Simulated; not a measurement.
# Charge states of V_P in BP

A P vacancy (V_P) in BP (F4̄3m), in a supercell of 54 atoms. The total energies were computed with r²SCAN. Formation energies are given with chemical potentials of the pure elements. For P this is the P-rich limit, where the defect costs the most; under B-rich conditions every energy is 0.97 eV lower. The solid line is the lowest formation energy, dotted lines continue each charge state, and the slope is the charge.

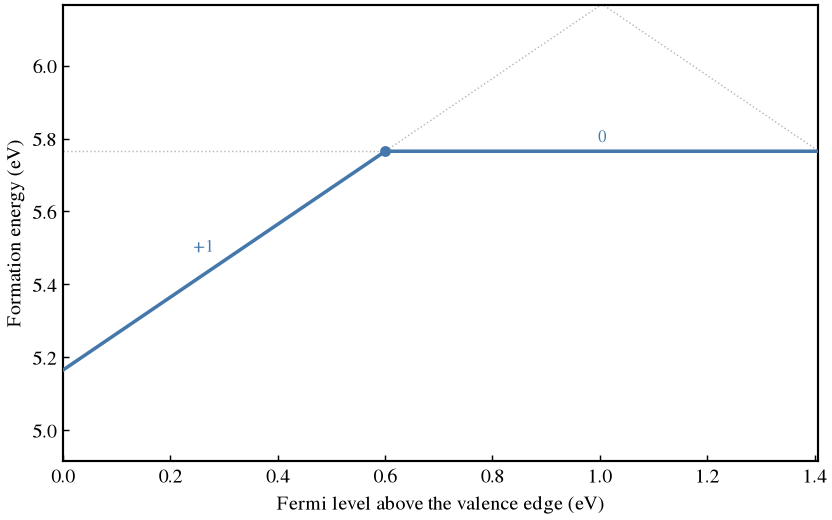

As the Fermi level rises through the gap, the lowest state goes +1 → 0. The transition level is ε(+1/0) = 0.60 eV above the valence edge. ε(0/−1) lies less than 0.2 eV outside the gap, too little to rule it out inside.

```
charge state  formation energy at the valence edge (eV)  at the conduction edge (eV)
          +1                                       5.16                         6.57
           0                                       5.77                         5.77
          −1                                       7.17                         5.77
```

Charge states from +3 to −1 were run. In charge states +3 and +2 carriers would sit in a band of the host, so they are left out. Charged states carry corrections for the periodic images and the potential's zero, of up to 0.64 eV. The gap is 1.41 eV in r²SCAN, as a rule still less than the measured one.

Wall times in the study that this comes from, which may hold more runs than are used here, all on 4 threads of Intel Xeon Platinum 8259CL at 2.50GHz (Skylake/Cascade Lake), shared host:

| run | level | formula | atoms | charge | k-mesh | cutoff | runs | wall time |
| --- | --- | --- | --- | --- | --- | --- | --- | --- |
| relaxation of atoms | r2SCAN | B27P26 | 53 | -1 to +3 | 2×2×2 | 500 eV | 3 | 2.3 to 5.2 min each |
| relaxation of atoms | r2SCAN, spin-polarised | B27P26 | 53 | -1 to +3 | 2×2×2 | 500 eV | 4 | 5.7 to 6.8 min each |
| relaxation of atoms | r2SCAN | BP | 2 | 0 | 6×6×6 | 500 eV | 1 | 1.7 s |
| SCF, from a saved state | r2SCAN | B27P26 | 53 | -1 to +3 | 2×2×2 | 500 eV | 3 | 19 to 28 s each |
| SCF, from a saved state | r2SCAN, spin-polarised | B27P26 | 53 | 0 | 2×2×2 | 500 eV | 6 | 94 s to 1.8 min each |
| SCF and fields at the nuclei, from a saved state | r2SCAN, spin-polarised | B27P26 | 53 | -1 to +3 | 2×2×2 | 500 eV | 4 | 46 to 58 s each |
| SCF and bands | r2SCAN | BP | 2 | 0 | 6×6×6 | 500 eV | 1 | 2.6 s |
| place-levels (post-processing) | r2SCAN | B27P26 | 53 | 0 | – | – | 1 | 1.2 s |

Each time is that of one step. Some steps read the files of earlier runs, which need not all be listed here.
